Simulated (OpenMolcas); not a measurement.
## V⁴⁺: multiconfigurational calculation

V⁴⁺, among 6 point charges of −2 e at 1.92 Å, octahedron (Oh), whose field is part of the energies. Computed at this level: state-averaged CASSCF, active space 1 electron in the shell 3d, basis ANO-RCC-VDZP, DKH2 scalar Hamiltonian, spin-orbit coupling by RASSI with atomic mean-field integrals (OpenMolcas).

## Input
```
&GATEWAY
Coord
1

V 0.0 0.0 0.0
Basis=ANO-RCC-VDZP
Group=XYZ
NoMove
AngMom=0.0 0.0 0.0
AMFI
XField
3 Angstrom 0
1.920000 0.000000 0.000000 -2.000000
0.000000 1.920000 0.000000 -2.000000
0.000000 0.000000 1.920000 -2.000000
&SEWARD
&RASSCF
FileOrb=start.orb
Symmetry=1
Spin=2
nActEl=1 0 0
Inactive=3 6
Ras2=5 0
CIRoot=5 5 1
SDav=5
CIMx=300
Iter=120 100
PrWF=0.3
OrbListing=Nothing
MaxOrb=0
>>> COPY $Project.JobIph JOB001
&RASSI
NrOfJobIphs=1 5
1 2 3 4 5
IphNames
JOB001
EJob
SpinOrbit
DIPRint=1.0
SOCoupling=1000.0
Subsets=2
Property=9
'ANGMOM' 1 'ANGMOM' 2 'ANGMOM' 3 'MLTPL  1' 1 'MLTPL  1' 2 'MLTPL  1' 3
'AMFI' 1 'AMFI' 2 'AMFI' 3
SOProperty=3
'ANGMOM' 1 'ANGMOM' 2 'ANGMOM' 3
```

The file start.orb holds starting orbitals from an earlier step. A driver script formed the levels outside the program, from RASSI's spin-orbit matrix and the active-space energies, averaged over the components of each term or state.

Run as:
```bash
OMP_NUM_THREADS=1 MOLCAS_MEM=1689 MOLCAS_PROJECT=a pymolcas a.inp > a.log  # once for each step of the input, in one work folder
```

## Log (extracts)
```
--- SEWARD ---
Basis set label: V.ANO-RCC...5S4P2D1F.

      Electronic valence basis set:
      ------------------
      Associated Effective Charge  23.000000 au
      Associated Actual Charge     23.000000 au
      Nuclear Model: Point charge

      Shell  nPrim  nBasis  Cartesian Spherical Contaminant
         s      21       5        X
         p      15       4        X
         d      10       2                 X
         f       6       1                 X
                  Relativistic Douglas-Kroll-Hess integrals:
                    - DKH order of Hamiltonian: 2
                    - DKH order of Properties : 0
                  Atomic mean-field integrals
--- RASSCF ---
Wave function specifications:
      -----------------------------

      Number of closed shell electrons          18
      Number of electrons in active shells       1
      Max number of holes in RAS1 space          0
      Max nr of electrons in RAS3 space          0
      Number of inactive orbitals                9
      Number of active orbitals                  5
      Number of secondary orbitals              20
      Spin quantum number                      0.5
      State symmetry                             1
Orbital specifications:
      -----------------------

      Symmetry species                           1   2
                                                ag  au
      Frozen orbitals                            0   0
      Inactive orbitals                          3   6
      Active orbitals                            5   0
      RAS1 orbitals                              0   0
      RAS2 orbitals                              5   0
      RAS3 orbitals                              0   0
      Secondary orbitals                         7  13
      Deleted orbitals                           0   0
      Number of basis functions                 15  19
      Number of CSFs                             5
      Number of root(s) required                 5
      Iter CI   SX   CI       RASSCF       Energy    max ROT     max BLB   max BLB  Level Ln srch  Step   QN
          iter iter root      energy       change     param      element    value   shift minimum  type update
 Nr of preliminary CI iterations:   1
        1   1    6    0  -957.64960882    0.00E+00  -2.57E-01*   6  12 2 -5.29E-01*  0.61   0.00    SX    NO
        2   1    5    0  -957.90993622   -2.60E-01*  5.87E-02    1  10 2 -4.45E-02*  0.72   0.00    SX    NO
        3   1    5    0  -957.91744167   -7.51E-03*  1.51E-02    6  12 2  1.29E-02*  0.74   0.00    SX    NO
        4   1    4    0  -957.91798672   -5.45E-04* -4.59E-03    6  12 2  4.58E-03*  0.74   0.00    SX    NO
        5   1    4    0  -957.91803371   -4.70E-05* -1.91E-03    4  10 2  1.41E-03*  0.75   1.42    LS   YES
        6   1    3    0  -957.91803819   -4.48E-06*  1.29E-04    2  11 2  1.56E-04*  0.75   1.01    QN   YES
        7   1    3    0  -957.91803823   -3.63E-08* -4.14E-05    5   8 2 -2.39E-05   0.75   1.29    QN   YES
        8   1    3    0  -957.91803823   -2.18E-09   1.35E-06    2  11 2 -3.49E-06   0.75   1.02    QN   YES
      Convergence after  8 iterations
        9   1    3    0  -957.91803823   -8.75E-12   1.35E-06    4   7 2 -5.42E-07   0.75   1.02    QN   YES
      Natural orbitals and occupation numbers for root  1
      sym 1:   1.000000   0.000000   0.000000   0.000000  -0.000000
      Natural orbitals and occupation numbers for root  2
      sym 1:   0.000000   1.000000   0.000000  -0.000000  -0.000000
      Natural orbitals and occupation numbers for root  3
      sym 1:   0.000000  -0.000000   0.000000   1.000000  -0.000000
::    RASSCF root number  1 Total energy:   -957.92683387
::    RASSCF root number  2 Total energy:   -957.92683387
::    RASSCF root number  3 Total energy:   -957.92683387
::    RASSCF root number  4 Total energy:   -957.90484477
::    RASSCF root number  5 Total energy:   -957.90484477
--- RASSI ---
SPIN-FREE ENERGIES:
  (Shifted by EMIN (a.u.) =       -957.9268338706)

 SF State       Relative EMIN(au)   Rel lowest level(eV)    D:o, cm**(-1)      L_eff

     1             0.0000000000        0.0000000000              0.0000         2.0
     2             0.0000000000        0.0000000000              0.0000         2.0
     3             0.0000000000        0.0000000000              0.0000         2.0
     4             0.0219890975        0.5983538243           4826.0491         2.0
     5             0.0219890975        0.5983538243           4826.0491         2.0
     Dipole printing threshold changed to   1.00000000E+00
Eigenvalues of complex Hamiltonian:
   -----------------------------------
  (Shifted by EMIN (a.u.) =       -957.9268338706)

 SO State       Relative EMIN(au)   Rel lowest level(eV)    D:o, cm**(-1)     J-value

     1            -0.0006168849        0.0000000000              0.0000         1.7
     2            -0.0006168849        0.0000000000              0.0000         1.6
     3            -0.0006168849        0.0000000000              0.0000         1.3
     4            -0.0006168849        0.0000000000              0.0000         1.3
     5             0.0010753939        0.0460492514            371.4123         2.0
     6             0.0010753939        0.0460492514            371.4123         2.0
     7             0.0220682854        0.6172949298           4978.8194         2.2
     8             0.0220682854        0.6172949298           4978.8194         2.2
     9             0.0220682854        0.6172949298           4978.8194         1.2
    10             0.0220682854        0.6172949298           4978.8194         1.2
Weights of the five most important spin-orbit-free states for each spin-orbit state.

 SO State  Total energy (au)           Spin-free states, spin, and weights
 -------------------------------------------------------------------------------------------------------
    1        -0.000617       3 0.5  0.6573    2 0.5  0.2163    1 0.5  0.1230    5 0.5  0.0028    4 0.5  0.0006
    2        -0.000617       2 0.5  0.5231    1 0.5  0.2526    3 0.5  0.2208    5 0.5  0.0022    4 0.5  0.0013
    3        -0.000617       1 0.5  0.4539    3 0.5  0.4506    2 0.5  0.0920    4 0.5  0.0024    5 0.5  0.0011
    4        -0.000617       1 0.5  0.4991    2 0.5  0.4974    4 0.5  0.0026    5 0.5  0.0009    3 0.5  0.0000
    5         0.001075       1 0.5  0.3333    3 0.5  0.3333    2 0.5  0.3333    4 0.5  0.0000    5 0.5  0.0000
    6         0.001075       2 0.5  0.3333    1 0.5  0.3333    3 0.5  0.3333    5 0.5  0.0000    4 0.5  0.0000
    7         0.022068       5 0.5  0.9965    3 0.5  0.0017    2 0.5  0.0017    1 0.5  0.0000    4 0.5  0.0000
    8         0.022068       5 0.5  0.9965    3 0.5  0.0017    2 0.5  0.0017    1 0.5  0.0000    4 0.5  0.0000
    9         0.022068       4 0.5  0.9965    1 0.5  0.0023    2 0.5  0.0006    3 0.5  0.0006    5 0.5  0.0000
   10         0.022068       4 0.5  0.9965    1 0.5  0.0023    2 0.5  0.0006    3 0.5  0.0006    5 0.5  0.0000
 -------------------------------------------------------------------------------------------------------
```

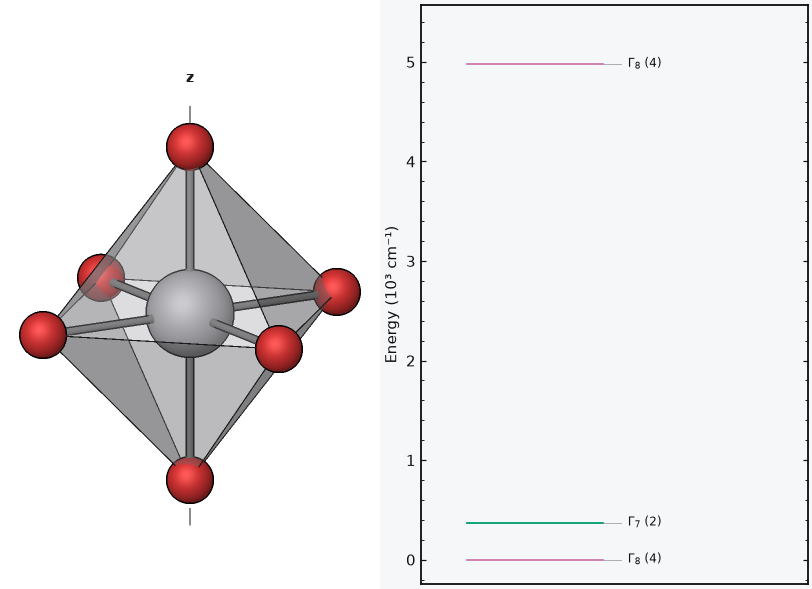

Fig. 1: V⁴⁺ (3d) among 6 point charges of −2 e at 1.92 Å, arranged as: octahedron (Oh), with its levels. Labels give the representation in O, Td, D4 or D3 as the site allows (double group for half-integer spin) where it could be assigned and, in brackets, the degeneracy; spin-free states, where drawn, share the zero of the spin-orbit levels. The ground level is Γ₈, 4-fold degenerate, 100 % from states of spin multiplicity 2. The next level lies at 371 cm⁻¹ (Γ₇).

## Summary

| quantity | value |
| --- | --- |
| outcome | converged |
| energy of the lowest spin-free term | −957.92683 hartree |
| energy of the lowest spin-orbit level | −957.92745 hartree |
| largest spread among components of a term | 0.0 cm⁻¹ |
| hardware | 1 CPU thread, shared host |
| wall time | 1.4 s |

## Notes

Limits: point charges lack covalency, field too small at true ligand charges.
